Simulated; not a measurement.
# LiB2N2: a trial structure relaxed, part 4 of 4

Where does this trial cell of LiB2N2 go when cell and atoms are let free?

DFT PBE, scalar-relativistic, plane waves, PAW. Earlier steps stand in the parts before.

## 6. Relaxation on the finer mesh

The end of the coarse run is made exact in the group found at a tolerance of 0.06 Å and reduced to its primitive cell.

The input, input.yaml:

```yaml
crystal:
  lattice:
    - [9.2619266623, 0.0, 0.0]
    - [0.0, 5.0238218149, 0.0]
    - [0.0, 0.0, 4.3819650849]
  atoms:
    - { symbol: Li, position: [0.5, 0.30574484, 0.25] }
    - { symbol: Li, position: [0.0, 0.80574484, 0.25] }
    - { symbol: Li, position: [0.0, 0.19425516, 0.75] }
    - { symbol: Li, position: [0.5, 0.69425516, 0.75] }
    - { symbol: B, position: [0.7707482047, 0.1279282513, 0.1025139423] }
    - { symbol: B, position: [0.7707482047, 0.8720717487, 0.6025139423] }
    - { symbol: B, position: [0.2292517953, 0.8720717487, 0.8974860577] }
    - { symbol: B, position: [0.2292517953, 0.1279282513, 0.3974860577] }
    - { symbol: B, position: [0.7292517953, 0.3720717487, 0.6025139423] }
    - { symbol: B, position: [0.2707482047, 0.6279282513, 0.3974860577] }
    - { symbol: B, position: [0.7292517953, 0.6279282513, 0.1025139423] }
    - { symbol: B, position: [0.2707482047, 0.3720717487, 0.8974860577] }
    - { symbol: "N", position: [0.2342816263, 0.8728996532, 0.2316246196] }
    - { symbol: "N", position: [0.7657183737, 0.1271003468, 0.7683753804] }
    - { symbol: "N", position: [0.2342816263, 0.1271003468, 0.7316246196] }
    - { symbol: "N", position: [0.7657183737, 0.8728996532, 0.2683753804] }
    - { symbol: "N", position: [0.2657183737, 0.6271003468, 0.7316246196] }
    - { symbol: "N", position: [0.2657183737, 0.3728996532, 0.2316246196] }
    - { symbol: "N", position: [0.7342816263, 0.3728996532, 0.2683753804] }
    - { symbol: "N", position: [0.7342816263, 0.6271003468, 0.7683753804] }
basis:
  ecutwfc: 420
kpoints:
  mp_grid: { grid: [4, 8, 8] }
hamiltonian:
  xc: pbe
scf:
  occupations: { method: gaussian, width: 0.1 }
output:
  forces: true
  stress: true
  eigenvalues: true
  write_density: true
  write_potential: true
  elf: true
  volumetric_format: npy
relax:
  adjacent_minimum: "off"
  f_tol: 0.01
  max_steps: 80
  cell: { stress_tol: 0.05 }
```

The run is started by

```console
$ dft run input.yaml --threads 1 --pin off --max-ram 2560MiB --backend cpu --events-out ev --progress --plain --runs-dir out
```

What it wrote:

```text
Warning: RAYON_NUM_THREADS=1 ignored (pool sized by the plan → 1); use --threads N
Engine: dft, x86_64-unknown-linux-gnu
Pseudopotentials: kind: paw
Pseudopotential: Li, paw, valence charge 3, recommended cutoff 420 eV (normal), Li.paw
Pseudopotential: B, paw, valence charge 3, recommended cutoff 420 eV (normal), B.paw
Pseudopotential: N, paw, valence charge 5, recommended cutoff 420 eV (normal), N.paw
Functional definition: PBE
  parameter kappa = 0.804
  parameter beta = 0.06672455060314922
  exchange = pbe_x(kappa = kappa, mu = beta*pi^2/3)
  correlation = pbe_c(beta = beta)
Crystal: 20 atoms, lattice volume = 203.894 Å³
Basis set: ecut = 420 eV, 3977 PW (Γ), exchange–correlation on 128×72×60 points (8 copies of the dense FFT grid, shifted against one another)
Bands: 58, of which v1, the nominal top of the filled ones, is band 38 counted from 1 (37 counted from 0)
Symmetry: 8 space group operations
Space group: Pbcn (ITA 60), of the structure as read, at distance tolerance 5.9e-5 Å
k-points: 75 of 256
Non-local potential: Li, projectors of the file, l = 0: 3, l = 1: 2, l = 2: 1
Non-local potential: B, projectors of the file, l = 0: 2, l = 1: 2, l = 2: 1
Non-local potential: N, projectors of the file, l = 0: 2, l = 1: 2, l = 2: 1
PAW form: soft (Blöchl's): semilocal exchange-correlation on the pseudo side does not see the compensation charge
PAW one-centre angular grid: Li, 110 points (default); XC on 64 Gauss nodes
PAW one-centre angular grid: B, 110 points (default); XC on 64 Gauss nodes
PAW one-centre angular grid: N, 110 points (default); XC on 64 Gauss nodes
Initial density: superposition of atomic densities (neutral atoms: chi_scale 0, normalization atom), corrected by the library's trained network
Initial wavefunctions: pseudopotential atomic-orbital guess
Functional: x = pbe(κ = 0.804, μ = 0.2195149727645171), c = pbe(β = 0.06672455060314922)
SCF iter   1: F=—  HF=-5154.553049 eV  |F-HF|=—  |Δ(HF+E_count)|=         —  Δρ=8.44e-3  dr2=1.82e-1  ethr=1.77e-3  ⟨swp⟩=9.2  Hψ=23616  notcnv=0  defer=385
preconditioner: auto → Kerker (q_TF=auto, 2.315 Å⁻¹)  [metal: Δε(μ)=0.008 eV  Ē_g=14.344 eV  σ=0.100 eV  W_gap=0.05  n_scr=38 (ndim 8)  ℏωp=21.4 eV  f_vac=0.000  D(μ)=4.95/eV (n_scr^D=38)]
SCF iter   2: F=—  HF=-5154.538771 eV  |F-HF|=—  |Δ(HF+E_count)|=   1.43e-2  Δρ=5.16e-3  dr2=9.90e-2  ethr=2.40e-4  ⟨swp⟩=1.0  Hψ=5025  notcnv=0  defer=437
SCF iter   3: F=—  HF=-5154.523219 eV  |F-HF|=—  |Δ(HF+E_count)|=   1.56e-2  Δρ=1.85e-3  dr2=1.08e-2  ethr=1.30e-4  ⟨swp⟩=2.9  Hψ=5152  notcnv=0  defer=437
SCF iter   4: F=—  HF=-5154.521363 eV  |F-HF|=—  |Δ(HF+E_count)|=   1.86e-3  Δρ=9.30e-4  dr2=1.70e-3  ethr=1.42e-5  ⟨swp⟩=2.0  Hψ=5286  notcnv=0  defer=437
SCF iter   5: F=—  HF=-5154.521188 eV  |F-HF|=—  |Δ(HF+E_count)|=   1.75e-4  Δρ=1.78e-4  dr2=5.89e-5  ethr=2.23e-6  ⟨swp⟩=2.5  Hψ=5570  notcnv=0  defer=437
SCF iter   6: F=—  HF=-5154.521342 eV  |F-HF|=—  |Δ(HF+E_count)|=   1.54e-4  Δρ=4.09e-5  dr2=5.65e-6  ethr=7.75e-8  ⟨swp⟩=2.1  Hψ=6248  notcnv=0  defer=734
SCF iter   7: F=—  HF=-5154.521344 eV  |F-HF|=—  |Δ(HF+E_count)|=   1.55e-6  Δρ=1.12e-5  dr2=8.68e-7  ethr=7.43e-9  ⟨swp⟩=2.7  Hψ=5882  notcnv=0  defer=748
SCF iter   8: F=-5154.521344 eV  HF=-5154.521344 eV  |F-HF|=8.93e-9  |Δ(HF+E_count)|=   4.21e-9  Δρ=4.11e-6  dr2=7.62e-8  ethr=1.32e-10  ⟨swp⟩=17.5  Hψ=35243  notcnv=0
SCF 1 converged in 8 iterations: F = -5154.521344 eV  dr2 = 7.62e-8
relax step   1: F+E_penalty+E_count = -5154.52134398 eV  Δ(F+E_penalty+E_count) = +0.000e0 eV  max|allowed force component| = 5.258e-2 eV/Å  Δτ_max = 0.0000 Å  P = +0.006 GPa  Ω = 203.894 Å³  (8 SCF iters, dr2 threshold 1.00e-7 eV, accepted)
[... from here on, the SCF cycles and remarks between the steps are left out ...]
relax step   2: F+E_penalty+E_count = -5154.52583160 eV  Δ(F+E_penalty+E_count) = -4.488e-3 eV  max|allowed force component| = 4.454e-2 eV/Å  Δτ_max = 0.0140 Å  P = +0.002 GPa  Ω = 204.545 Å³  energy of the carried Pulay correction = -1.739e-3 eV  (6 SCF iters, dr2 threshold 5.43e-7 eV, accepted)
relax step   3: F+E_penalty+E_count = -5154.52796272 eV  Δ(F+E_penalty+E_count) = -2.131e-3 eV  max|allowed force component| = 2.419e-2 eV/Å  Δτ_max = 0.0289 Å  P = -0.133 GPa  Ω = 205.638 Å³  energy of the carried Pulay correction = -4.645e-3 eV  (8 SCF iters, dr2 threshold 1.24e-7 eV, accepted)
relax step   4: F+E_penalty+E_count = -5154.52773940 eV  Δ(F+E_penalty+E_count) = +2.233e-4 eV  max|allowed force component| = 1.335e-2 eV/Å  Δτ_max = 0.0088 Å  P = -0.075 GPa  Ω = 206.148 Å³  energy of the carried Pulay correction = -5.998e-3 eV  (6 SCF iters, dr2 threshold 5.81e-7 eV, accepted)
relax step   5: F+E_penalty+E_count = -5154.52276828 eV  Δ(F+E_penalty+E_count) = +4.971e-3 eV  max|allowed force component| = 9.132e-2 eV/Å  Δτ_max = 0.0156 Å  P = +0.192 GPa  Ω = 206.771 Å³  energy of the carried Pulay correction = -7.644e-3 eV  (7 SCF iters, dr2 threshold 7.04e-8 eV, rejected (line search))
relax step   6: F+E_penalty+E_count = -5154.52736326 eV  Δ(F+E_penalty+E_count) = +3.761e-4 eV  max|allowed force component| = 2.541e-3 eV/Å  Δτ_max = 0.0041 Å  P = +0.024 GPa  Ω = 206.411 Å³  energy of the carried Pulay correction = -6.694e-3 eV  (9 SCF iters, accepted)
relax step   7: F+E_penalty+E_count = -5154.52663611 eV  Δ(F+E_penalty+E_count) = +7.271e-4 eV  max|allowed force component| = 2.523e-3 eV/Å  Δτ_max = 0.0039 Å  P = -0.025 GPa  Ω = 206.712 Å³  energy of the carried Pulay correction = -7.487e-3 eV  (8 SCF iters, accepted)
relax step   8: F+E_penalty+E_count = -5154.53686217 eV  Δ(F+E_penalty+E_count) = -1.023e-2 eV  max|allowed force component| = 2.599e-3 eV/Å  Δτ_max = 0.0000 Å  P = +0.046 GPa  Ω = 206.712 Å³  stress off target by 1.95e-1 GPa  SCF on the basis re-selected at this cell (its energy is not comparable with the rows above)  (6 SCF iters)
relax step   9: F+E_penalty+E_count = -5154.53398353 eV  Δ(F+E_penalty+E_count) = +2.879e-3 eV  max|allowed force component| = 1.338e-2 eV/Å  Δτ_max = 0.0047 Å  P = +0.072 GPa  Ω = 208.033 Å³  energy of the carried Pulay correction = -3.794e-3 eV  (7 SCF iters, dr2 threshold 9.52e-8 eV, accepted)
relax step  10: F+E_penalty+E_count = -5154.53353737 eV  Δ(F+E_penalty+E_count) = +4.462e-4 eV  max|allowed force component| = 1.090e-2 eV/Å  Δτ_max = 0.0073 Å  P = +0.009 GPa  Ω = 208.239 Å³  energy of the carried Pulay correction = -4.354e-3 eV  (6 SCF iters, dr2 threshold 5.91e-8 eV, accepted)
relax step  11: F+E_penalty+E_count = -5154.53347370 eV  Δ(F+E_penalty+E_count) = +6.366e-5 eV  max|allowed force component| = 1.280e-3 eV/Å  Δτ_max = 0.0018 Å  P = -0.005 GPa  Ω = 208.286 Å³  energy of the carried Pulay correction = -4.492e-3 eV  (7 SCF iters, dr2 threshold 7.42e-9 eV, accepted)
relax step  12: F+E_penalty+E_count = -5154.53857526 eV  Δ(F+E_penalty+E_count) = -5.102e-3 eV  max|allowed force component| = 1.208e-3 eV/Å  Δτ_max = 0.0000 Å  P = +0.029 GPa  Ω = 208.286 Å³  stress off target by 7.46e-2 GPa  SCF on the basis re-selected at this cell (its energy is not comparable with the rows above)  (5 SCF iters)
relax step  13: F+E_penalty+E_count = -5154.53713609 eV  Δ(F+E_penalty+E_count) = +1.439e-3 eV  max|allowed force component| = 1.322e-3 eV/Å  Δτ_max = 0.0037 Å  P = -0.010 GPa  Ω = 208.860 Å³  energy of the carried Pulay correction = -1.618e-3 eV  (7 SCF iters, dr2 threshold 1.39e-8 eV, accepted)
relax step  14: F+E_penalty+E_count = -5154.53645770 eV  Δ(F+E_penalty+E_count) = +6.784e-4 eV  max|allowed force component| = 1.327e-3 eV/Å  Δτ_max = 0.0017 Å  P = +0.010 GPa  Ω = 209.105 Å³  energy of the carried Pulay correction = -2.320e-3 eV  (8 SCF iters, accepted)
relax step  15: F+E_penalty+E_count = -5154.53887842 eV  Δ(F+E_penalty+E_count) = -2.421e-3 eV  max|allowed force component| = 1.295e-3 eV/Å  Δτ_max = 0.0000 Å  P = +0.019 GPa  Ω = 209.105 Å³  stress off target by 3.60e-2 GPa  SCF on the basis re-selected at this cell (its energy is not comparable with the rows above)  (4 SCF iters)
basis re-selected at this cell: Δ(F+E_penalty+E_count) = -2.421e-3 eV, ΔP = +0.008 GPa vs the last step (what re-selecting the basis moved, of the pressure what is left beyond the Pulay correction that the steps carried, after the strain that the cell walked since its last selection, with what the two solves' SCF thresholds leave and, on support functions, any second-order correction that the steps lacked; it is no measure of the basis error at this ecutwfc). The dense FFT grid was sized anew with the basis: this SCF ran on 72×36×30 points, the steps before it on 64×36×30, so part of this shift can come from that change (see relax.cell in the input reference). This SCF's stress stands 3.60e-2 GPa from its target on what of the cell is left free (relax.cell.stress_tol is 5.00e-2 GPa) and its largest allowed force component is 1.30e-3 eV/Å (relax.f_tol is 1.00e-2 eV/Å): within both
SCF converged after 4 iterations
Free energy (F): -5154.538878 eV
Harris-Foulkes:  -5154.538878 eV  (|F-HF|=2.36e-10)
Internal energy: -5154.509044 eV  (E = F + TS)
E sigma→0 (E₀):  -5154.523961 eV
Entropy (-TS):   -0.029834 eV (-1.492 meV/atom)
Fermi energy:    6.724709 eV
--- Per-component energies (eV) ---
  E_band       = -564.723426
  E_kinetic    = 1549.943699
  E_local      = -4161.288971  (includes V_loc(G=0)·N_el)
  E_nonlocal   = 326.087009
  E_hartree    = 1460.453002
  E_xc         = -778.905854
  E_vxc        = -968.841917  (∫ρ·V_xc dr)
  E_paw        = -1736.704282  (= ΣΔE_a)
  E_vpaw       = -231.529700  (= ΣTr[D̂ρ^β])
  E_aug_tail   = 0.000837  (compensation charges beyond the density's cutoff)
  E_ewald      = -1814.094484
  E_smearing   = -0.029834  (= −TS)
  E_closure    = -0.000000  (closes the sum)
  Σ components = -5154.538878   (vs F -5154.538878, Δ=0.00e0)
--- Forces (eV/Å), atoms counted from 1 ---
  atom   1  Li    -0.00000000     0.00040080     0.00000000
  atom   2  Li    -0.00000000     0.00040080     0.00000000
  atom   3  Li     0.00000000    -0.00040080    -0.00000000
  atom   4  Li     0.00000000    -0.00040080    -0.00000000
  atom   5  B      0.00129543    -0.00003157    -0.00053964
  atom   6  B      0.00129543     0.00003157    -0.00053964
  atom   7  B     -0.00129543     0.00003157     0.00053964
  atom   8  B     -0.00129543    -0.00003157     0.00053964
  atom   9  B     -0.00129543     0.00003157    -0.00053964
  atom  10  B      0.00129543    -0.00003157     0.00053964
  atom  11  B     -0.00129543    -0.00003157    -0.00053964
  atom  12  B      0.00129543     0.00003157     0.00053964
  atom  13  N      0.00037048     0.00076127    -0.00051692
  atom  14  N     -0.00037048    -0.00076127     0.00051692
  atom  15  N      0.00037048    -0.00076127    -0.00051692
  atom  16  N     -0.00037048     0.00076127     0.00051692
  atom  17  N     -0.00037048    -0.00076127    -0.00051692
  atom  18  N     -0.00037048     0.00076127    -0.00051692
  atom  19  N      0.00037048     0.00076127     0.00051692
  atom  20  N      0.00037048    -0.00076127     0.00051692
  max |Σ_I F_I| component: 7.37e-18 eV/Å
--- Stress (GPa, compression-positive) ---
        0.036010       0.000000      -0.000000
        0.000000       0.003500      -0.000000
       -0.000000      -0.000000       0.016022
  P = ⅓ Tr σ = 0.0185 GPa (0.185 kbar)
--- Band table (eV; the first three rows and the last of 75) ---
  k-point 0: bands = ["-41.0709", "-41.0709", "-41.0626", "-41.0625", "-14.4792", "-14.4780", "-11.5546", "-11.5546", "-11.5431", "-11.5344", "-11.4300", "-11.4222", "-5.6993", "-5.6766", "-4.3790", "-4.3685", "-4.3203", "-4.3017", "-2.8934", "-2.7977", "-2.6854", "-2.6676", "-2.2917", "-2.1340", "-1.3206", "-1.2609", "1.1937", "1.2542", "1.3274", "1.3327", "1.7323", "1.7534", "1.8492", "1.8667", "2.2490", "2.3547", "5.1338", "6.3904", "7.2345", "7.5089", "7.7103", "7.8126", "8.1494", "8.3942", "8.7978", "9.9544", "10.3242", "10.9365", "11.5407", "12.0974", "12.2617", "12.7944", "13.0098", "13.1351", "13.3580", "13.7425", "14.2420", "14.4252"]
[... 3 lines left out ...]
--- Relaxed structure (12 steps of the walk, 11 accepted, 3 SCFs on fresh bases) ---
  F+E_penalty+E_count = -5154.53887842 eV   max|allowed force component| = 1.295e-3 eV/Å   (the final SCF, on the basis selected at the relaxed cell)
  cell:  # Å, volume = 209.1051 Å³
    - [9.576751311370696, 0.0, 0.0]
    - [0.0, 5.003836677715626, 0.0]
    - [0.0, 0.0, 4.363584364619917]
  atoms:
    - { symbol: Li, position: [0.49999999999999994, 0.29615201390328005, 0.25] }
    - { symbol: Li, position: [-1.1852336340665558e-20, 0.79615201390328, 0.25] }
    - { symbol: Li, position: [-1.1852336340665516e-20, 0.20384798609671997, 0.75] }
    - { symbol: Li, position: [0.49999999999999994, 0.70384798609672, 0.75] }
    - { symbol: B, position: [0.7707869040018098, 0.1285322834901111, 0.11161306515515007] }
    - { symbol: B, position: [0.7707869040018098, 0.871467716509889, 0.6116130651551498] }
    - { symbol: B, position: [0.22921309599818998, 0.871467716509889, 0.88838693484485] }
    - { symbol: B, position: [0.22921309599818998, 0.1285322834901111, 0.3883869348448499] }
    - { symbol: B, position: [0.72921309599819, 0.3714677165098889, 0.6116130651551498] }
    - { symbol: B, position: [0.27078690400180994, 0.6285322834901111, 0.3883869348448499] }
    - { symbol: B, position: [0.72921309599819, 0.6285322834901111, 0.11161306515515007] }
    - { symbol: B, position: [0.27078690400180994, 0.3714677165098889, 0.88838693484485] }
    - { symbol: N, position: [0.23122006166553002, 0.8721447709633159, 0.22365227892219242] }
    - { symbol: N, position: [0.76877993833447, 0.12785522903668403, 0.7763477210778076] }
    - { symbol: N, position: [0.23122006166553002, 0.12785522903668403, 0.7236522789221924] }
    - { symbol: N, position: [0.76877993833447, 0.8721447709633159, 0.2763477210778075] }
    - { symbol: N, position: [0.2687799383344699, 0.6278552290366842, 0.7236522789221924] }
    - { symbol: N, position: [0.2687799383344699, 0.37214477096331605, 0.22365227892219242] }
    - { symbol: N, position: [0.7312200616655299, 0.37214477096331605, 0.2763477210778075] }
    - { symbol: N, position: [0.7312200616655299, 0.6278552290366842, 0.7763477210778076] }
```

Wall time 11 min (1 thread of Intel Xeon Platinum 8488C (Sapphire Rapids), shared host); peak memory 0.96 GiB.

Step by step:

```
step  E - E(step 1) (eV/cell)  largest force component (eV/Å)  pressure (GPa)  volume (Å³)
   1                   0.0000                          0.0526            0.01       203.89
   2                  -0.0045                          0.0445            0.00       204.54
   3                  -0.0066                          0.0242           -0.13       205.64
   4                  -0.0064                          0.0134           -0.07       206.15
   5                  -0.0014                          0.0913            0.19       206.77
   6                  -0.0060                          0.0025            0.02       206.41
   7                  -0.0053                          0.0025           -0.02       206.71
   8                  -0.0155                          0.0026            0.05       206.71
   9                  -0.0126                          0.0134            0.07       208.03
  10                  -0.0122                          0.0109            0.01       208.24
  11                  -0.0121                          0.0013           -0.01       208.29
  12                  -0.0172                          0.0012            0.03       208.29
  13                  -0.0158                          0.0013           -0.01       208.86
  14                  -0.0151                          0.0013            0.01       209.11
  15                  -0.0175                          0.0013            0.02       209.11
```

Step 1 is the start. Steps 8, 12, 15 each repeat the geometry before them on a plane-wave basis chosen anew, so the energy can jump there without any move. Step 5 was tried and not accepted.

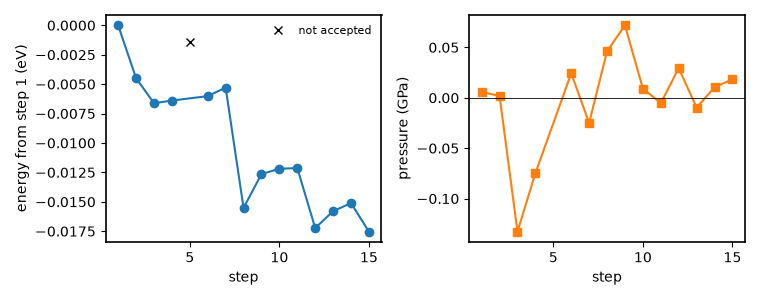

Energy and pressure along the relaxation.

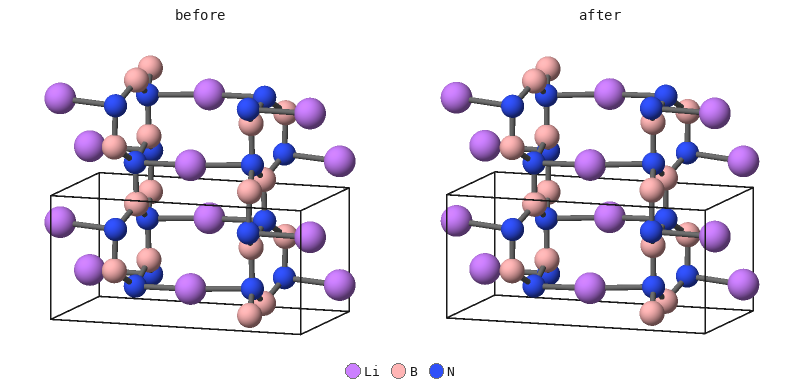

Before and after, at one scale.

|  | before | after | change |
| --- | --- | --- | --- |
| a (Å) | 9.262 | 9.577 | +3.4 % |
| b (Å) | 5.024 | 5.004 | -0.4 % |
| c (Å) | 4.382 | 4.364 | -0.4 % |
| volume (Å³/atom) | 10.19 | 10.46 | +2.6 % |
| shortest distance (Å) | 1.465 | 1.463 | -0.1 % |
| space group (0.01 Å) | Pbcn | Pbcn | same |

The run keeps the 8 symmetry operations of the start, so it could not have lowered the symmetry.

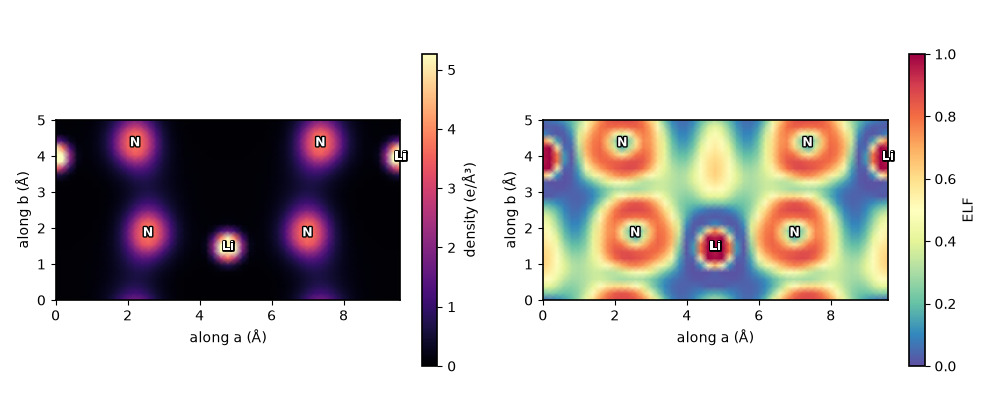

Density (left) and ELF (right) in a lattice plane of the grid's cell (edges 9.58 and 5.00 Å, at 0.250 of the third edge), which holds Li and N. Only atoms in the plane are labelled; the density scale stops at 5.27 e/Å³. Both are smooth fields of the valence electrons: close to the nuclei they are not physical.

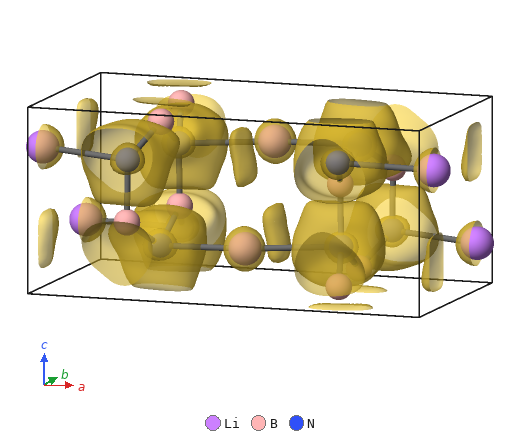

Surface of ELF = 0.57, drawn in one cell.

Outside the cores ELF peaks at 0.92 on the B–N line, 0.6 Å from B; 0.63 between the atoms, 2.1 Å from Li.

## 7. Outcome

This closing draws on all 4 parts. Changes of volume or cell count from the first structure of part 1.

| quantity | value |
| --- | --- |
| symmetry at the end (tolerance 0.05 Å) | space group Pbcn (No. 60) |
| conventional cell | a = 9.577 Å, b = 5.004 Å, c = 4.364 Å, α = 90.00°, β = 90.00°, γ = 90.00° |
| volume | 10.46 Å³/atom |
| energy over the elements (uncorrected; H, N, O, F and Cl as molecules) | -0.82 eV/atom |
| gap on the mesh | none (metal) |

**Reading.** The space group Pbcn (No. 60) is kept, and the volume per atom grows by 125.6 % from the first guess. It lies below the elements, which doesn't yet make it stable: competing phases were not computed in this session. No finished test with a distortion of lower symmetry is shown, so the end may be a saddle point. A spin-polarised run here lost its starting moments, which speaks against magnetism, though one start doesn't rule it out. Other magnetic orders were not searched.
